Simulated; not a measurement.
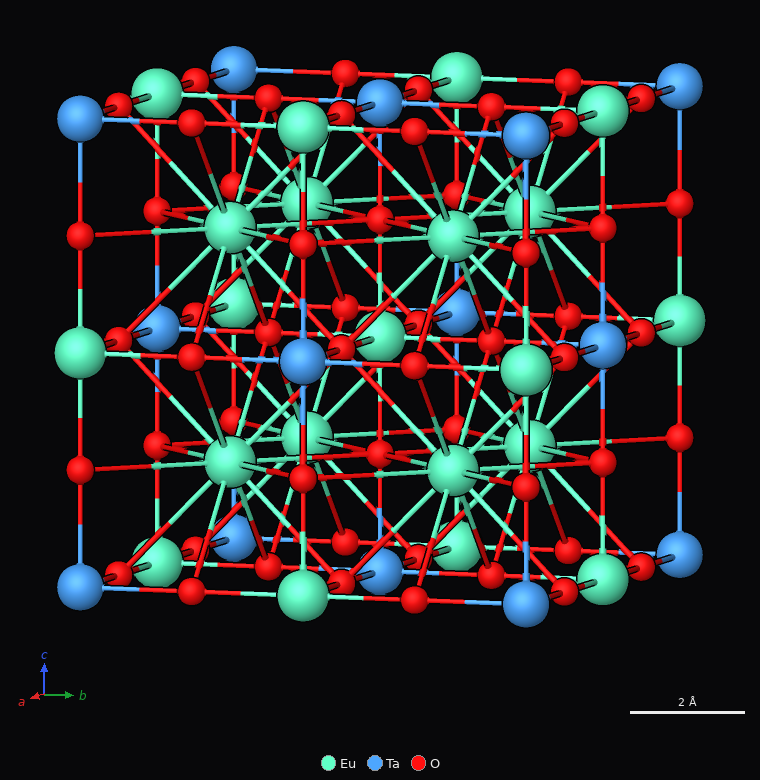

The structure (ball-and-stick view of the cell 4 times as large as that of the calculation, set on its symmetry axes, seen slightly off an axis). An atom can appear more than once, as a periodic image.

**Run report: Eu3TaO6, single-point calculation (part 1 of 3)**

System: Eu3TaO6 (Fm-3m, 10 atoms in the cell).
Method: DFT LDA+U, scalar-relativistic, plane waves, PAW, Ueff = 3 eV on Eu atom 1 f; Ueff = 3 eV on Eu atom 2 f; Ueff = 3 eV on Eu atom 3 f; Ueff = 3 eV on Ta atom 4 d, spin-polarised.

The structure derives from an entry of the Crystallography Open Database. It belongs to a series of runs on one base structure; here: random orbitals: random, fewer filling. Figures and captions count atoms from 1; the log counts them from 0 in places.

The program's output:
```
Warning: crystal.symmetry: narrowed to the stabiliser of the occupation matrices — unitary ops 24 → 1; lowered by the specified shells (site 0, l: f), (site 1, l: f), (site 2, l: f), (site 3, l: d); largest admitted image defect 4.4e-16, smallest excluded 4.8e-1 — at a splitting's scale: the group the occupation matrices' own texture admits
Eu: projections on atomic orbitals take those of the free atom [Kr 4d10] 4f7 5s2 5p6 5d0 6s2, of charge +0.00 (hamiltonian.pseudopotentials.projection_atoms); the dataset's partial waves leave at most 1.0e-3 of an orbital's norm unspanned inside its sphere
Ta: projections on atomic orbitals take those of the free atom [Kr 4d10 4f14] 5s2 5p6 5d3 6s2, of charge +0.00 (hamiltonian.pseudopotentials.projection_atoms); the dataset's partial waves leave at most 6.0e-5 of an orbital's norm unspanned inside its sphere
O: projections on atomic orbitals take those of the free atom [He] 2s2 2p4, of charge +0.00 (hamiltonian.pseudopotentials.projection_atoms); the dataset's partial waves leave at most 1.9e-8 of an orbital's norm unspanned inside its sphere
Engine: dft, x86_64-unknown-linux-gnu
Pseudopotentials: kind: paw
Pseudopotential: Eu, paw, valence charge 17, recommended cutoff 420 eV (normal), Eu.paw
Pseudopotential: Ta, paw, valence charge 13, recommended cutoff 420 eV (normal), Ta.paw
Pseudopotential: O, paw, valence charge 6, recommended cutoff 420 eV (normal), O.paw
Functional definition: SPW92
  exchange = slater_x
  correlation = pw_c
Crystal: 10 atoms, lattice volume = 143.412 Å³
Basis set: ecut = 420 eV, 2741 PW (Γ)
Bands: 70, of which v1, the nominal top of the filled ones, is band 50 counted from 1 (49 counted from 0)
Symmetry: 1 space group operations
k-points: 36 of 64 (time reversal used)
Non-local potential: Eu, projectors of the file, l = 0: 3, l = 1: 2, l = 2: 2, l = 3: 3
Non-local potential: Ta, projectors of the file, l = 0: 3, l = 1: 2, l = 2: 2, l = 3: 1
Non-local potential: O, projectors of the file, l = 0: 2, l = 1: 2, l = 2: 1
PAW form: soft (Blöchl's): semilocal exchange-correlation on the pseudo side does not see the compensation charge
PAW frozen core: Eu, regenerated for the run's functional, and the local potential with it (the file was generated under x = pbe(κ = 0.804, μ = 0.2195149727645171), c = pbe(β = 0.06672455060314922))
PAW frozen core: Ta, regenerated for the run's functional, and the local potential with it (the file was generated under x = pbe(κ = 0.804, μ = 0.2195149727645171), c = pbe(β = 0.06672455060314922))
PAW frozen core: O, regenerated for the run's functional, and the local potential with it (the file was generated under x = pbe(κ = 0.804, μ = 0.2195149727645171), c = pbe(β = 0.06672455060314922))
PAW one-centre angular grid: Eu, 590 points (default); XC on 64 Gauss nodes
PAW one-centre angular grid: Ta, 590 points (default); XC on 64 Gauss nodes
PAW one-centre angular grid: O, 110 points (default); XC on 64 Gauss nodes
Initial density: superposition of atomic densities (chi_scale 0.1, normalization cell, long waves kept (reshape's long-wave potential 0.07 eV rms))
Starting moments: Σ|m| = 16 μB on 4 of 10 sites
Initial wavefunctions: pseudopotential atomic-orbital guess
Functional: x = slater, c = lda
SCF iter   1: F=—  HF=-38725.508786 eV  |F-HF|=—  |Δ(HF+E_count)|=         —  Δρ=2.53e-1 (↑2.06e-1 ↓2.53e-1)  dr2=2.26e2  dr2_m=3.85e1  M=4.000 μB ∫|m|=15.005 μB  β_m=0.30  ethr=3.10e-3  ⟨swp⟩=5.7  Hψ=17888  notcnv=0  defer=234
preconditioner: auto → Kerker (q_TF=auto, 2.569 Å⁻¹)  [metal: Δε(μ)=0.004 eV  Ē_g=13.495 eV  σ=0.050 eV  W_gap=0.04  n_scr=50 (ndim 8)  ℏωp=28.8 eV  f_vac=0.000  D(μ)=7.67/eV (n_scr^D=64)]
spin=Collinear: Kerker preconditioning applied to the charge; magnetization (m = ρ↑ − ρ↓) channel mixes plain (no charge-response kernel on spin).
SCF iter   2: F=—  HF=-38716.967078 eV  |F-HF|=—  |Δ(HF+E_count)|=    8.54e0  Δρ=3.21e-1 (↑3.21e-1 ↓2.02e-1)  dr2=3.97e1  dr2_m=8.61e1  M=7.979 μB ∫|m|=20.240 μB  β_m=0.30  ethr=3.10e-3  ⟨swp⟩=5.3  Hψ=14159  notcnv=0  defer=806
SCF iter   3: F=—  HF=-38713.927736 eV  |F-HF|=—  |Δ(HF+E_count)|=    3.04e0  Δρ=2.02e-1 (↑1.41e-1 ↓2.02e-1)  dr2=4.65e1  dr2_m=2.72e1  M=6.000 μB ∫|m|=18.306 μB  β_m=0.30  ethr=3.10e-3  ⟨swp⟩=5.1  Hψ=11858  notcnv=0  defer=888
SCF iter   4: F=—  HF=-38712.644944 eV  |F-HF|=—  |Δ(HF+E_count)|=    1.28e0  Δρ=1.95e-1 (↑1.95e-1 ↓9.86e-2)  dr2=2.27e1  dr2_m=2.72e1  M=8.001 μB ∫|m|=20.153 μB  β_m=0.30  ethr=3.10e-3  ⟨swp⟩=4.9  Hψ=11396  notcnv=0  defer=931
SCF iter   5: F=—  HF=-38717.637565 eV  |F-HF|=—  |Δ(HF+E_count)|=    4.99e0  Δρ=1.41e-1 (↑1.41e-1 ↓1.09e-1)  dr2=1.01e2  dr2_m=3.46e0  M=5.184 μB ∫|m|=16.781 μB  β_m=0.30  ethr=3.10e-3  ⟨swp⟩=5.5  Hψ=11564  notcnv=0  defer=885
SCF iter   6: F=—  HF=-38712.951708 eV  |F-HF|=—  |Δ(HF+E_count)|=    4.69e0  Δρ=1.38e-1 (↑1.38e-1 ↓8.28e-2)  dr2=6.87e1  dr2_m=4.75e0  M=5.474 μB ∫|m|=17.986 μB  β_m=0.30  ethr=3.10e-3  ⟨swp⟩=3.2  Hψ=7350  notcnv=0  defer=935
SCF iter   7: F=—  HF=-38715.241317 eV  |F-HF|=—  |Δ(HF+E_count)|=    2.29e0  Δρ=1.28e-1 (↑1.28e-1 ↓1.10e-1)  dr2=1.09e2  dr2_m=8.56e-1  M=4.283 μB ∫|m|=16.429 μB  β_m=0.30  ethr=3.10e-3  ⟨swp⟩=2.8  Hψ=7262  notcnv=0  defer=941
SCF iter   8: F=—  HF=-38751.935447 eV  |F-HF|=—  |Δ(HF+E_count)|=    3.67e1  Δρ=5.31e-1 (↑4.46e-1 ↓5.31e-1)  dr2=1.04e3  dr2_m=9.93e1  M=-6.000 μB ∫|m|=7.467 μB  β_m=0.30  ethr=3.10e-3  ⟨swp⟩=5.9  Hψ=15324  notcnv=0  defer=934
SCF iter   9: F=—  HF=-38708.867620 eV  |F-HF|=—  |Δ(HF+E_count)|=    4.31e1  Δρ=1.86e-1 (↑1.58e-1 ↓1.86e-1)  dr2=3.58e1  dr2_m=3.21e1  M=4.654 μB ∫|m|=19.473 μB  β_m=0.30  ethr=3.10e-3  ⟨swp⟩=7.7  Hψ=14916  notcnv=0  defer=1034
SCF iter  10: F=—  HF=-38710.579374 eV  |F-HF|=—  |Δ(HF+E_count)|=    1.71e0  Δρ=1.74e-1 (↑1.74e-1 ↓1.35e-1)  dr2=4.97e0  dr2_m=3.08e1  M=6.229 μB ∫|m|=20.230 μB  β_m=0.30  ethr=3.10e-3  ⟨swp⟩=6.2  Hψ=10675  notcnv=0  defer=926
SCF iter  11: F=—  HF=-38711.109217 eV  |F-HF|=—  |Δ(HF+E_count)|=   5.30e-1  Δρ=1.25e-1 (↑1.25e-1 ↓9.83e-2)  dr2=3.84e0  dr2_m=1.58e1  M=6.023 μB ∫|m|=20.231 μB  β_m=0.30  ethr=3.10e-3  ⟨swp⟩=4.1  Hψ=7492  notcnv=0  defer=899
SCF iter  12: F=—  HF=-38710.962843 eV  |F-HF|=—  |Δ(HF+E_count)|=   1.46e-1  Δρ=1.15e-1 (↑1.15e-1 ↓6.96e-2)  dr2=9.72e0  dr2_m=9.94e0  M=7.577 μB ∫|m|=20.148 μB  β_m=0.30  ethr=3.10e-3  ⟨swp⟩=4.8  Hψ=9928  notcnv=0  defer=904
SCF iter  13: F=—  HF=-38711.158210 eV  |F-HF|=—  |Δ(HF+E_count)|=   1.95e-1  Δρ=7.97e-2 (↑7.97e-2 ↓4.31e-2)  dr2=3.19e0  dr2_m=4.79e0  M=6.856 μB ∫|m|=20.182 μB  β_m=0.30  ethr=3.10e-3  ⟨swp⟩=2.3  Hψ=5318  notcnv=0  defer=895
Mixer restart at iter 13: flushing history
SCF iter  14: F=—  HF=-38714.871232 eV  |F-HF|=—  |Δ(HF+E_count)|=         —  Δρ=4.54e-2 (↑4.54e-2 ↓4.45e-2)  dr2=1.04e0  dr2_m=2.38e0  M=6.000 μB ∫|m|=20.177 μB  β_m=0.30  ethr=3.10e-3  ⟨swp⟩=3.7  Hψ=7196  notcnv=0  defer=894
Mixer restart at iter 14: flushing history
spin-set hold released at iteration 14 (site moments contracting): the magnetisation degrees of freedom join the quasi-Newton model from the next iteration; the mixer history was flushed
SCF iter  15: F=—  HF=-38717.058079 eV  |F-HF|=—  |Δ(HF+E_count)|=    2.19e0  Δρ=3.02e-2 (↑3.02e-2 ↓2.92e-2)  dr2=4.20e-1  dr2_m=1.07e0  M=6.001 μB ∫|m|=20.153 μB  β_m=0.60  ethr=1.04e-3  ⟨swp⟩=3.4  Hψ=7496  notcnv=0  defer=916
SCF iter  16: F=—  HF=-38719.372685 eV  |F-HF|=—  |Δ(HF+E_count)|=    2.31e0  Δρ=6.85e-3 (↑6.85e-3 ↓5.94e-3)  dr2=1.56e-1  dr2_m=3.03e-2  M=6.000 μB ∫|m|=20.109 μB  β_m=0.56  ethr=4.20e-4  ⟨swp⟩=4.6  Hψ=10488  notcnv=0  defer=908
SCF iter  17: F=—  HF=-38719.364779 eV  |F-HF|=—  |Δ(HF+E_count)|=   7.91e-3  Δρ=2.70e-3 (↑2.70e-3 ↓1.71e-3)  dr2=2.69e-2  dr2_m=2.52e-3  M=6.000 μB ∫|m|=20.108 μB  β_m=0.78  ethr=1.56e-4  ⟨swp⟩=4.3  Hψ=9757  notcnv=0  defer=1050
SCF iter  18: F=—  HF=-38719.380058 eV  |F-HF|=—  |Δ(HF+E_count)|=   1.53e-2  Δρ=1.28e-3 (↑1.28e-3 ↓1.01e-3)  dr2=4.46e-3  dr2_m=6.52e-4  M=6.000 μB ∫|m|=20.113 μB  β_m=0.89  ethr=2.69e-5  ⟨swp⟩=3.9  Hψ=8395  notcnv=0  defer=1044
SCF iter  19: F=—  HF=-38719.394222 eV  |F-HF|=—  |Δ(HF+E_count)|=   1.42e-2  Δρ=1.50e-3 (↑1.50e-3 ↓1.11e-3)  dr2=5.00e-3  dr2_m=8.52e-4  M=6.000 μB ∫|m|=20.127 μB  β_m=0.94  ethr=4.46e-6  ⟨swp⟩=3.3  Hψ=9063  notcnv=0  defer=1047
SCF iter  20: F=—  HF=-38719.405088 eV  |F-HF|=—  |Δ(HF+E_count)|=   1.09e-2  Δρ=8.13e-4 (↑8.13e-4 ↓5.17e-4)  dr2=1.06e-3  dr2_m=2.77e-4  M=6.000 μB ∫|m|=20.120 μB  β_m=0.97  ethr=4.46e-6  ⟨swp⟩=3.5  Hψ=9201  notcnv=0  defer=1047
SCF iter  21: F=—  HF=-38719.413470 eV  |F-HF|=—  |Δ(HF+E_count)|=   8.38e-3  Δρ=5.91e-4 (↑5.91e-4 ↓1.66e-4)  dr2=3.04e-4  dr2_m=1.09e-4  M=6.000 μB ∫|m|=20.123 μB  β_m=0.98  ethr=1.06e-6  ⟨swp⟩=2.9  Hψ=7847  notcnv=0  defer=1043
SCF iter  22: F=—  HF=-38719.425605 eV  |F-HF|=—  |Δ(HF+E_count)|=   1.21e-2  Δρ=7.69e-4 (↑7.69e-4 ↓5.00e-4)  dr2=1.09e-3  dr2_m=1.88e-4  M=6.000 μB ∫|m|=20.124 μB  β_m=0.99  ethr=3.04e-7  ⟨swp⟩=3.9  Hψ=9974  notcnv=0  defer=1045
SCF iter  23: F=—  HF=-38719.430863 eV  |F-HF|=—  |Δ(HF+E_count)|=   5.26e-3  Δρ=6.70e-4 (↑6.70e-4 ↓2.08e-4)  dr2=5.42e-4  dr2_m=1.25e-4  M=6.000 μB ∫|m|=20.122 μB  β_m=1.00  ethr=3.04e-7  ⟨swp⟩=3.7  Hψ=10056  notcnv=0  defer=1044
SCF iter  24: F=—  HF=-38719.431964 eV  |F-HF|=—  |Δ(HF+E_count)|=   1.10e-3  Δρ=7.54e-4 (↑7.54e-4 ↓1.23e-4)  dr2=5.92e-4  dr2_m=1.75e-4  M=6.000 μB ∫|m|=20.129 μB  β_m=0.64  ethr=3.04e-7  ⟨swp⟩=2.5  Hψ=8588  notcnv=0  defer=1036
SCF iter  25: F=—  HF=-38719.434408 eV  |F-HF|=—  |Δ(HF+E_count)|=   2.44e-3  Δρ=2.32e-4 (↑2.32e-4 ↓1.91e-4)  dr2=1.56e-4  dr2_m=2.33e-5  M=6.000 μB ∫|m|=20.129 μB  β_m=0.78  ethr=3.04e-7  ⟨swp⟩=3.0  Hψ=8426  notcnv=0  defer=1037
SCF iter  26: F=—  HF=-38719.434855 eV  |F-HF|=—  |Δ(HF+E_count)|=   4.47e-4  Δρ=3.22e-4 (↑3.22e-4 ↓6.51e-5)  dr2=7.85e-5  dr2_m=3.44e-5  M=6.000 μB ∫|m|=20.127 μB  β_m=0.84  ethr=1.56e-7  ⟨swp⟩=2.9  Hψ=8324  notcnv=0  defer=1037
SCF iter  27: F=—  HF=-38719.435297 eV  |F-HF|=—  |Δ(HF+E_count)|=   4.42e-4  Δρ=1.69e-4 (↑1.69e-4 ↓7.12e-5)  dr2=2.48e-5  dr2_m=1.02e-5  M=6.000 μB ∫|m|=20.129 μB  β_m=0.92  ethr=7.85e-8  ⟨swp⟩=2.1  Hψ=7701  notcnv=0  defer=1035
SCF iter  28: F=—  HF=-38719.435514 eV  |F-HF|=—  |Δ(HF+E_count)|=   2.16e-4  Δρ=1.11e-4 (↑1.11e-4 ↓7.48e-5)  dr2=2.99e-5  dr2_m=2.62e-6  M=6.000 μB ∫|m|=20.129 μB  β_m=0.96  ethr=2.48e-8  ⟨swp⟩=2.6  Hψ=8465  notcnv=0  defer=1034
SCF iter  29: F=—  HF=-38719.435599 eV  |F-HF|=—  |Δ(HF+E_count)|=   8.55e-5  Δρ=1.16e-4 (↑1.16e-4 ↓6.77e-5)  dr2=2.62e-5  dr2_m=2.89e-6  M=6.000 μB ∫|m|=20.129 μB  β_m=0.96  ethr=2.48e-8  ⟨swp⟩=2.9  Hψ=8011  notcnv=0  defer=1034
SCF iter  30: F=—  HF=-38719.435658 eV  |F-HF|=—  |Δ(HF+E_count)|=   5.94e-5  Δρ=5.49e-5 (↑5.49e-5 ↓4.42e-5)  dr2=6.05e-6  dr2_m=1.37e-6  M=6.000 μB ∫|m|=20.128 μB  β_m=0.98  ethr=2.48e-8  ⟨swp⟩=2.1  Hψ=7875  notcnv=0  defer=1035
SCF iter  31: F=—  HF=-38719.435710 eV  |F-HF|=—  |Δ(HF+E_count)|=   5.16e-5  Δρ=5.71e-5 (↑5.71e-5 ↓2.55e-5)  dr2=2.93e-6  dr2_m=1.17e-6  M=6.000 μB ∫|m|=20.129 μB  β_m=0.99  ethr=6.05e-9  ⟨swp⟩=2.1  Hψ=7565  notcnv=0  defer=1035
SCF iter  32: F=—  HF=-38719.435766 eV  |F-HF|=—  |Δ(HF+E_count)|=   5.57e-5  Δρ=4.95e-5 (↑4.95e-5 ↓6.11e-6)  dr2=7.95e-7  dr2_m=8.32e-7  M=6.000 μB ∫|m|=20.129 μB  β_m=0.99  ethr=2.93e-9  ⟨swp⟩=2.0  Hψ=7300  notcnv=0  defer=1034
SCF iter  33: F=—  HF=-38719.435784 eV  |F-HF|=—  |Δ(HF+E_count)|=   1.86e-5  Δρ=4.79e-5 (↑4.79e-5 ↓5.97e-6)  dr2=6.87e-7  dr2_m=7.69e-7  M=6.000 μB ∫|m|=20.129 μB  β_m=1.00  ethr=7.95e-10  ⟨swp⟩=2.1  Hψ=7095  notcnv=0  defer=1034
SCF iter  34: F=—  HF=-38719.435780 eV  |F-HF|=—  |Δ(HF+E_count)|=   4.51e-6  Δρ=4.70e-5 (↑4.70e-5 ↓4.30e-6)  dr2=5.84e-7  dr2_m=7.48e-7  M=6.000 μB ∫|m|=20.129 μB  β_m=1.00  ethr=6.87e-10  ⟨swp⟩=2.0  Hψ=6537  notcnv=0  defer=1034
SCF iter  35: F=—  HF=-38719.435776 eV  |F-HF|=—  |Δ(HF+E_count)|=   3.67e-6  Δρ=4.67e-5 (↑4.67e-5 ↓2.67e-6)  dr2=5.40e-7  dr2_m=7.41e-7  M=6.000 μB ∫|m|=20.129 μB  β_m=0.40  ethr=5.84e-10  ⟨swp⟩=1.3  Hψ=4154  notcnv=0  defer=1034
SCF iter  36: F=—  HF=-38719.435763 eV  |F-HF|=—  |Δ(HF+E_count)|=   1.34e-5  Δρ=4.61e-5 (↑4.61e-5 ↓3.82e-6)  dr2=5.29e-7  dr2_m=7.24e-7  M=6.000 μB ∫|m|=20.129 μB  β_m=0.20  ethr=5.40e-10  ⟨swp⟩=2.0  Hψ=5889  notcnv=0  defer=1034
SCF iter  37: F=—  HF=-38719.435750 eV  |F-HF|=—  |Δ(HF+E_count)|=   1.31e-5  Δρ=4.55e-5 (↑4.55e-5 ↓4.60e-6)  dr2=5.37e-7  dr2_m=7.07e-7  M=6.000 μB ∫|m|=20.129 μB  β_m=1.00  ethr=5.29e-10  ⟨swp⟩=2.0  Hψ=6045  notcnv=0  defer=1034
SCF iter  38: F=—  HF=-38719.435754 eV  |F-HF|=—  |Δ(HF+E_count)|=   4.19e-6  Δρ=4.56e-5 (↑4.56e-5 ↓5.45e-6)  dr2=5.93e-7  dr2_m=7.08e-7  M=6.000 μB ∫|m|=20.129 μB  β_m=0.28  ethr=5.29e-10  ⟨swp⟩=2.0  Hψ=6483  notcnv=0  defer=1034
SCF iter  39: F=—  HF=-38719.435745 eV  |F-HF|=—  |Δ(HF+E_count)|=   8.49e-6  Δρ=4.50e-5 (↑4.50e-5 ↓4.70e-6)  dr2=5.74e-7  dr2_m=6.84e-7  M=6.000 μB ∫|m|=20.129 μB  β_m=1.00  ethr=5.29e-10  ⟨swp⟩=2.0  Hψ=7033  notcnv=0  defer=1034
SCF iter  40: F=—  HF=-38719.435712 eV  |F-HF|=—  |Δ(HF+E_count)|=   3.32e-5  Δρ=4.35e-5 (↑4.35e-5 ↓7.40e-6)  dr2=6.33e-7  dr2_m=6.55e-7  M=6.000 μB ∫|m|=20.129 μB  β_m=1.00  ethr=5.29e-10  ⟨swp⟩=2.1  Hψ=7543  notcnv=0  defer=1034
SCF iter  41: F=—  HF=-38719.435700 eV  |F-HF|=—  |Δ(HF+E_count)|=   1.20e-5  Δρ=4.30e-5 (↑4.30e-5 ↓7.27e-6)  dr2=6.15e-7  dr2_m=6.34e-7  M=6.000 μB ∫|m|=20.129 μB  β_m=0.86  ethr=5.29e-10  ⟨swp⟩=2.0  Hψ=7538  notcnv=0  defer=1034
SCF iter  42: F=—  HF=-38719.435675 eV  |F-HF|=—  |Δ(HF+E_count)|=   2.52e-5  Δρ=4.19e-5 (↑4.19e-5 ↓5.40e-6)  dr2=5.01e-7  dr2_m=5.98e-7  M=6.000 μB ∫|m|=20.129 μB  β_m=1.00  ethr=5.29e-10  ⟨swp⟩=2.0  Hψ=7288  notcnv=0  defer=1034
SCF iter  43: F=—  HF=-38719.435656 eV  |F-HF|=—  |Δ(HF+E_count)|=   1.88e-5  Δρ=4.18e-5 (↑4.18e-5 ↓3.53e-6)  dr2=4.81e-7  dr2_m=5.91e-7  M=6.000 μB ∫|m|=20.129 μB  β_m=1.00  ethr=5.01e-10  ⟨swp⟩=2.0  Hψ=7268  notcnv=0  defer=1034
SCF iter  44: F=—  HF=-38719.435652 eV  |F-HF|=—  |Δ(HF+E_count)|=   4.58e-6  Δρ=4.14e-5 (↑4.14e-5 ↓3.40e-6)  dr2=4.41e-7  dr2_m=5.86e-7  M=6.000 μB ∫|m|=20.129 μB  β_m=1.00  ethr=4.81e-10  ⟨swp⟩=1.4  Hψ=4158  notcnv=0  defer=1034
SCF iter  45: F=—  HF=-38719.435663 eV  |F-HF|=—  |Δ(HF+E_count)|=   1.12e-5  Δρ=4.16e-5 (↑4.16e-5 ↓4.45e-6)  dr2=4.63e-7  dr2_m=5.90e-7  M=6.000 μB ∫|m|=20.129 μB  β_m=1.00  ethr=4.41e-10  ⟨swp⟩=2.0  Hψ=5810  notcnv=0  defer=1034
SCF iter  46: F=—  HF=-38719.435667 eV  |F-HF|=—  |Δ(HF+E_count)|=   4.37e-6  Δρ=4.15e-5 (↑4.15e-5 ↓2.40e-6)  dr2=4.34e-7  dr2_m=5.84e-7  M=6.000 μB ∫|m|=20.129 μB  β_m=1.00  ethr=4.41e-10  ⟨swp⟩=1.8  Hψ=5040  notcnv=0  defer=1034
```

The run behind this (10 atoms in its input) took 88 s (wall time) on 8 threads of Intel Xeon Platinum 8488C (Sapphire Rapids), with a peak memory of 2.3 GiB. The command was `dft run input.yaml --threads 8 --pin off --max-ram 12288MiB --backend cpu --events-out ev --progress --plain --runs-dir out`. The host was shared with other jobs. The program was a development build.
